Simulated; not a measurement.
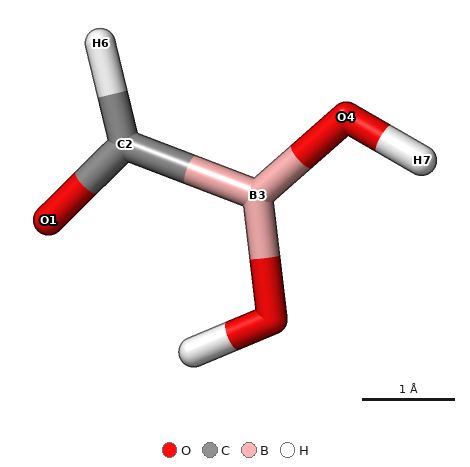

**Figure 1.** The starting structure (stick view, seen at a tilt; atoms are numbered from 1 in the order of the input).

**Geometry relaxation of CH3BO3**

- system: CH3BO3, SMILES O=CB(O)O
- method: RKS PBE0-D4/def2-TZVP

The geometry: PBE-D4/def2-SVP start. Figures and captions count atoms from 1; the log counts them from 0 in places.

The input
```yaml
crystal:
  periodic: [false, false, false]
  atoms:
    - {symbol: O, position_ang: [-0.771679, 0.440084, 1.801040]}
    - {symbol: C, position_ang: [0.120637, 0.681352, 0.990998]}
    - {symbol: B, position_ang: [0.120809, -0.149915, -0.393459]}
    - {symbol: O, position_ang: [1.078507, 0.062498, -1.336940]}
    - {symbol: O, position_ang: [-0.888991, -1.053105, -0.528495]}
    - {symbol: H, position_ang: [0.903086, 1.464256, 1.232221]}
    - {symbol: H, position_ang: [0.953866, -0.509202, -2.118345]}
    - {symbol: H, position_ang: [-1.424034, -0.993069, 0.297178]}
basis:
  gaussian: {orbitals: def2-TZVP}
hamiltonian: {xc: pbe0, dispersion: d4}
relax: {f_tol: 0.005, max_steps: 150}
```

Run as:
```bash
dft run in.yaml --threads 2 --pin off --events-out ev --progress --plain --max-ram 4352MiB
```

Log
```
Functional definition: PBE0
  name "PBE0"
  cite "Adamo & Barone, J. Chem. Phys. 110, 6158 (1999) doi:10.1063/1.478522"
  cite "Perdew, Burke & Ernzerhof, Phys. Rev. Lett. 77, 3865 (1996) doi:10.1103/PhysRevLett.77.3865"
  parent pbe
  parameter a = 0.25
  parameter kappa = 0.804
  parameter beta = 0.06672455060314922
  exchange = (1 - a)*pbe_x(kappa = kappa, mu = beta*pi^2/3) + a*exact_x
  correlation = pbe_c(beta = beta)
934 factors; their error is unknown
mean field evaluation 1: about -7892.3933 eV, gradient 7.0e1 eV
mean field evaluation 2: about -7883.2836 eV, gradient 1.0e2 eV
mean field evaluation 4: about -7900.0910 eV, gradient 6.2e0 eV
mean field evaluation 8: about -7900.1532 eV, gradient 2.1e-1 eV
mean field evaluation 16: about -7900.1651 eV, gradient 3.3e-4 eV
mean field -7900.16509668 eV, -290.3257123789 hartree, gradient 2.0e-5 eV, S^2 0.000000; 0 other end points of the search recorded, 0 dependent functions left out
the calculation of the forces begins
reference -7900.16512403 eV, -290.3257133839 hartree; 19, 19 occupied and 154, 154 virtual orbitals, 934 factors
relax step   1: F+E_penalty+E_count = -7900.26729697 eV  Δ(F+E_penalty+E_count) = +0.000e0 eV  max|allowed force component| = 1.041e0 eV/Å  Δτ_max = 0.0000 Å  (30 SCF iters, accepted)
these checks for a lower state are left out or cut short: starts, cluster_reference, orbital_swaps, neighbouring_geometries, increment
934 factors; their error is unknown
mean field -7900.20113372 eV, -290.3270367156 hartree, gradient 1.1e-5 eV, S^2 0.000000; 0 other end points of the search recorded, 0 dependent functions left out
the calculation of the forces begins
reference -7900.20116103 eV, -290.3270377191 hartree; 19, 19 occupied and 154, 154 virtual orbitals, 934 factors
relax step   2: F+E_penalty+E_count = -7900.30354826 eV  Δ(F+E_penalty+E_count) = -3.625e-2 eV  max|allowed force component| = 2.919e-1 eV/Å  Δτ_max = 0.0226 Å  (34 SCF iters, accepted)
these checks for a lower state are left out or cut short: starts, cluster_reference, orbital_swaps, neighbouring_geometries, increment
934 factors; their error is unknown
mean field evaluation 32: about -7900.2068 eV, gradient 1.0e-5 eV
mean field -7900.20675926 eV, -290.3272434504 hartree, gradient 1.0e-5 eV, S^2 0.000000; 0 other end points of the search recorded, 0 dependent functions left out
the calculation of the forces begins
reference -7900.20678654 eV, -290.3272444530 hartree; 19, 19 occupied and 154, 154 virtual orbitals, 934 factors
relax step   3: F+E_penalty+E_count = -7900.30920496 eV  Δ(F+E_penalty+E_count) = -5.657e-3 eV  max|allowed force component| = 6.897e-2 eV/Å  Δτ_max = 0.0217 Å  (34 SCF iters, accepted)
these checks for a lower state are left out or cut short: starts, cluster_reference, orbital_swaps, neighbouring_geometries, increment
934 factors; their error is unknown
mean field -7900.20855211 eV, -290.3273093364 hartree, gradient 1.0e-5 eV, S^2 0.000000; 0 other end points of the search recorded, 0 dependent functions left out
the calculation of the forces begins
reference -7900.20857940 eV, -290.3273103392 hartree; 19, 19 occupied and 154, 154 virtual orbitals, 934 factors
relax step   4: F+E_penalty+E_count = -7900.31095429 eV  Δ(F+E_penalty+E_count) = -1.749e-3 eV  max|allowed force component| = 4.903e-2 eV/Å  Δτ_max = 0.0227 Å  (34 SCF iters, accepted)
these checks for a lower state are left out or cut short: starts, cluster_reference, orbital_swaps, neighbouring_geometries, increment
934 factors; their error is unknown
mean field -7900.20926975 eV, -290.3273357093 hartree, gradient 1.0e-5 eV, S^2 0.000000; 0 other end points of the search recorded, 0 dependent functions left out
the calculation of the forces begins
reference -7900.20929706 eV, -290.3273367126 hartree; 19, 19 occupied and 154, 154 virtual orbitals, 934 factors
relax step   5: F+E_penalty+E_count = -7900.31159370 eV  Δ(F+E_penalty+E_count) = -6.394e-4 eV  max|allowed force component| = 1.834e-2 eV/Å  Δτ_max = 0.0278 Å  (35 SCF iters, accepted)
these checks for a lower state are left out or cut short: starts, cluster_reference, orbital_swaps, neighbouring_geometries, increment
934 factors; their error is unknown
mean field -7900.20932810 eV, -290.3273378535 hartree, gradient 1.0e-5 eV, S^2 0.000000; 0 other end points of the search recorded, 0 dependent functions left out
the calculation of the forces begins
reference -7900.20935539 eV, -290.3273388565 hartree; 19, 19 occupied and 154, 154 virtual orbitals, 934 factors
relax step   6: F+E_penalty+E_count = -7900.31161962 eV  Δ(F+E_penalty+E_count) = -2.591e-5 eV  max|allowed force component| = 3.132e-2 eV/Å  Δτ_max = 0.0070 Å  (35 SCF iters, accepted)
these checks for a lower state are left out or cut short: starts, cluster_reference, orbital_swaps, neighbouring_geometries, increment
934 factors; their error is unknown
mean field -7900.20939974 eV, -290.3273404861 hartree, gradient 1.0e-5 eV, S^2 0.000000; 0 other end points of the search recorded, 0 dependent functions left out
the calculation of the forces begins
reference -7900.20942703 eV, -290.3273414892 hartree; 19, 19 occupied and 154, 154 virtual orbitals, 934 factors
relax step   7: F+E_penalty+E_count = -7900.31172163 eV  Δ(F+E_penalty+E_count) = -1.020e-4 eV  max|allowed force component| = 2.842e-3 eV/Å  Δτ_max = 0.0045 Å  (35 SCF iters, accepted)
934 factors; their error is unknown
mean field evaluation 64: about -7900.2092 eV, gradient 4.0e-1 eV
```

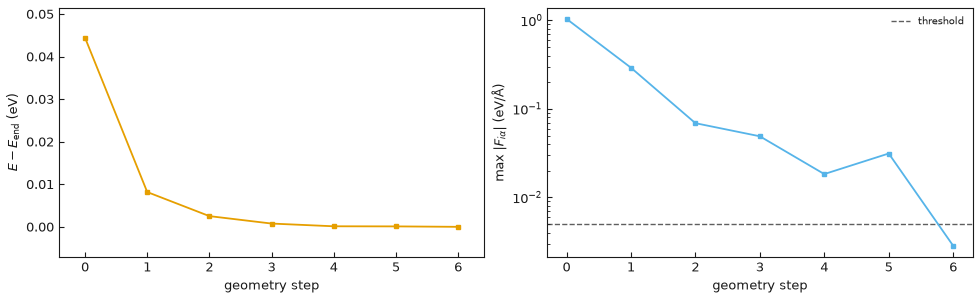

**Figure 2.** Progress of the relaxation, step by step (the first geometry is step 0 here and step 1 in the log).

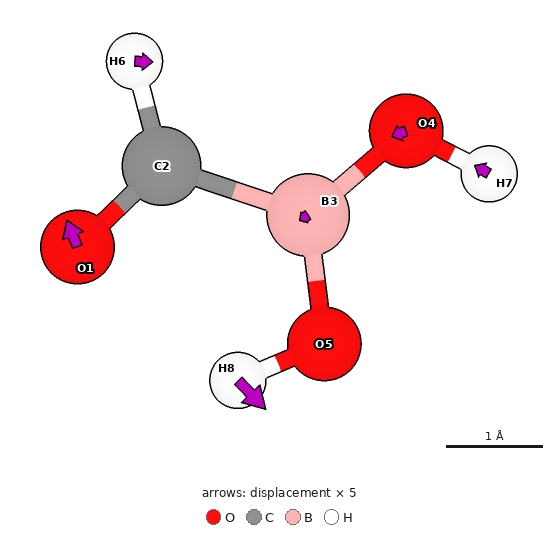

**Figure 3.** The starting structure with the displacements as pink arrows, magnified 5 times (ball-and-stick view, seen on its broad side). The two geometries are laid on each other by the best rigid fit. H8 moves most after the best rigid fit: 0.087 Å. Largest moves by element: H 0.087 Å, O 0.063 Å, B 0.023 Å, C 0.011 Å. Among the contacts that change: C2–H6 1.133 → 1.111 Å, O5–H8 0.986 → 0.966 Å, O1–C2 1.229 → 1.212 Å, O4–H7 0.976 → 0.962 Å. Among the angles that change: B3–O5–H8 106.2° → 109.6°, C2–B3–O5 115.2° → 117.5°. After 6 geometry steps the energy has fallen by 0.044 eV. Largest force component: 1 eV/Å at the start, 0.0028 eV/Å at the end. (Atoms are counted from 1 in the order of the input.)

```
mean field -7900.20939974 eV, -290.3273404861 hartree, gradient 1.0e-5 eV, S^2 0.000000; 1 other end points of the search recorded, 0 dependent functions left out
the calculation of the forces begins
reference -7900.20942703 eV, -290.3273414892 hartree; 19, 19 occupied and 154, 154 virtual orbitals, 934 factors
Total energy: -7900.31174893 eV, -290.3311017496 hartree
Atom 0 at    -0.732410     0.485232     1.820767 Å, force     0.000203    -0.000656    -0.001544 eV/Å
Atom 1 at     0.128531     0.688785     0.992622 Å, force    -0.001083     0.000742     0.002837 eV/Å
Atom 2 at     0.106043    -0.151492    -0.375411 Å, force    -0.002363    -0.001422     0.000932 eV/Å
Atom 3 at     1.060301     0.065439    -1.307668 Å, force     0.000821     0.000209    -0.000243 eV/Å
Atom 4 at    -0.885645    -1.055568    -0.535930 Å, force     0.002842     0.001890    -0.001083 eV/Å
Atom 5 at     0.912718     1.449509     1.195977 Å, force     0.000345    -0.000218    -0.000996 eV/Å
Atom 6 at     0.959822    -0.486400    -2.089533 Å, force    -0.000183    -0.000661    -0.001244 eV/Å
Atom 7 at    -1.457158    -1.052607     0.243375 Å, force    -0.000582     0.000118     0.001341 eV/Å
Dipole moment:     0.122490    -0.084242    -0.306189 e Å
```

Trajectory as extended XYZ (Å, eV, eV/Å), 7 frames, from step=1 to step=7
```
8
Properties=species:S:1:pos:R:3:forces:R:3 step=1 energy=-7900.26730
O    -0.7717    0.4401    1.8010    1.0409   0.3248  -0.8734
C     0.1206    0.6814    0.9910   -0.4632   0.0811   0.7631
B     0.1208   -0.1499   -0.3935   -0.0702  -0.1415  -0.1373
O     1.0785    0.0625   -1.3369   -0.4446  -0.4840  -0.2028
O    -0.8890   -1.0531   -0.5285    0.0005   0.4067   0.6769
H     0.9031    1.4643    1.2322   -0.5029  -0.4637  -0.0886
H     0.9539   -0.5092   -2.1183    0.1107   0.4035   0.5197
H    -1.4240   -0.9931    0.2972    0.3288  -0.1270  -0.6576
8
Properties=species:S:1:pos:R:3:forces:R:3 step=2 energy=-7900.30355
O    -0.7534    0.4525    1.7961    0.1857   0.0810  -0.1183
C     0.1245    0.6827    0.9881   -0.0562   0.0294   0.1281
B     0.1156   -0.1513   -0.3880    0.0187  -0.0221  -0.0654
O     1.0700    0.0624   -1.3254   -0.1859  -0.1806  -0.0482
O    -0.8872   -1.0522   -0.5293    0.0358   0.2030   0.2919
H     0.8973    1.4536    1.2227   -0.1280  -0.1330  -0.0482
H     0.9512   -0.5007   -2.1015    0.0631   0.1235   0.1197
H    -1.4258   -1.0042    0.2814    0.0667  -0.1011  -0.2596
8
Properties=species:S:1:pos:R:3:forces:R:3 step=3 energy=-7900.30920
O    -0.7442    0.4647    1.8034   -0.0281   0.0042   0.0482
C     0.1258    0.6840    0.9890    0.0016  -0.0153  -0.0400
B     0.1121   -0.1512   -0.3835    0.0287   0.0185   0.0020
O     1.0648    0.0626   -1.3182   -0.0384  -0.0216   0.0141
O    -0.8851   -1.0518   -0.5306    0.0373   0.0621   0.0493
H     0.8990    1.4481    1.2115    0.0319   0.0202  -0.0056
H     0.9528   -0.4950   -2.0941    0.0285   0.0009  -0.0376
H    -1.4330   -1.0186    0.2668   -0.0615  -0.0690  -0.0304
8
Properties=species:S:1:pos:R:3:forces:R:3 step=4 energy=-7900.31095
O    -0.7380    0.4747    1.8114   -0.0490  -0.0004   0.0467
C     0.1264    0.6873    0.9898    0.0161  -0.0427  -0.0309
B     0.1092   -0.1515   -0.3795    0.0039   0.0294   0.0083
O     1.0619    0.0638   -1.3128    0.0087   0.0073   0.0051
O    -0.8851   -1.0533   -0.5330    0.0112   0.0119   0.0136
H     0.9054    1.4472    1.2042    0.0400   0.0435  -0.0029
H     0.9564   -0.4905   -2.0916    0.0113  -0.0140  -0.0370
H    -1.4441   -1.0350    0.2558   -0.0421  -0.0350  -0.0030
8
Properties=species:S:1:pos:R:3:forces:R:3 step=5 energy=-7900.31159
O    -0.7346    0.4864    1.8179    0.0017   0.0027   0.0097
C     0.1295    0.6900    0.9931   -0.0052   0.0024  -0.0039
B     0.1074   -0.1490   -0.3758   -0.0091  -0.0083   0.0149
O     1.0603    0.0669   -1.3099   -0.0138  -0.0159  -0.0031
O    -0.8834   -1.0545   -0.5360    0.0126  -0.0011  -0.0183
H     0.9144    1.4491    1.2006   -0.0029  -0.0049  -0.0045
H     0.9548   -0.4901   -2.0877    0.0135   0.0122  -0.0054
H    -1.4562   -1.0558    0.2420    0.0033   0.0128   0.0108
8
Properties=species:S:1:pos:R:3:forces:R:3 step=6 energy=-7900.31162
O    -0.7319    0.4881    1.8241   -0.0006  -0.0155  -0.0313
C     0.1270    0.6885    0.9931    0.0221   0.0184   0.0198
B     0.1056   -0.1519   -0.3752   -0.0051  -0.0069  -0.0105
O     1.0603    0.0655   -1.3073   -0.0052   0.0040   0.0123
O    -0.8851   -1.0569   -0.5375   -0.0043   0.0116   0.0227
H     0.9132    1.4482    1.1945   -0.0036  -0.0022  -0.0059
H     0.9598   -0.4858   -2.0895    0.0000  -0.0002   0.0020
H    -1.4566   -1.0529    0.2420   -0.0034  -0.0092  -0.0090
8
Properties=species:S:1:pos:R:3:forces:R:3 step=7 energy=-7900.31172
O    -0.7324    0.4852    1.8208    0.0002  -0.0007  -0.0015
C     0.1285    0.6888    0.9926   -0.0011   0.0007   0.0028
B     0.1060   -0.1515   -0.3754   -0.0024  -0.0014   0.0009
O     1.0603    0.0654   -1.3077    0.0008   0.0002  -0.0002
O    -0.8856   -1.0556   -0.5359    0.0028   0.0019  -0.0011
H     0.9127    1.4495    1.1960    0.0003  -0.0002  -0.0010
H     0.9598   -0.4864   -2.0895   -0.0002  -0.0007  -0.0012
H    -1.4572   -1.0526    0.2434   -0.0006   0.0001   0.0013
```

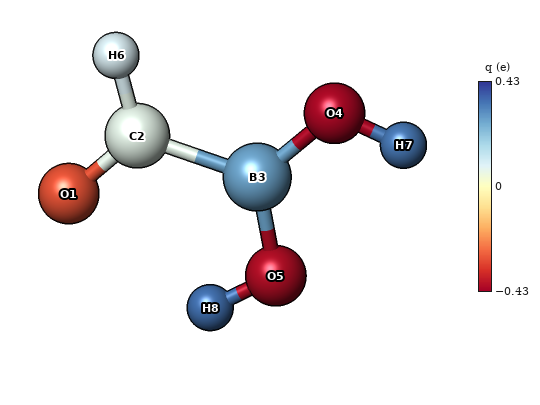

**Figure 4.** Mulliken charges, as the colour of each atom (ball-and-stick view, seen at a tilt; atoms are numbered from 1 in the order of the input). By element: O −0.41 to −0.29, C +0.07, B +0.27 and H +0.09 to +0.34 e.

Key numbers

| quantity | value |
| --- | --- |
| outcome | converged |
| total energy | −7900.3117 eV |
| mean-field energy | −7900.2094 eV |
| dispersion energy | −0.1023 eV |
| SCF solution under orbital rotations | stable |
| largest force (length of the vector) at the end | 0.004 eV/Å |
| dipole moment | 1.63 D |
| hardware | 2 threads of Intel Xeon, 11 GiB of memory available, shared host |
| wall time | 15 s (CPU time 27 s) |
| peak memory | 0.36 GiB |
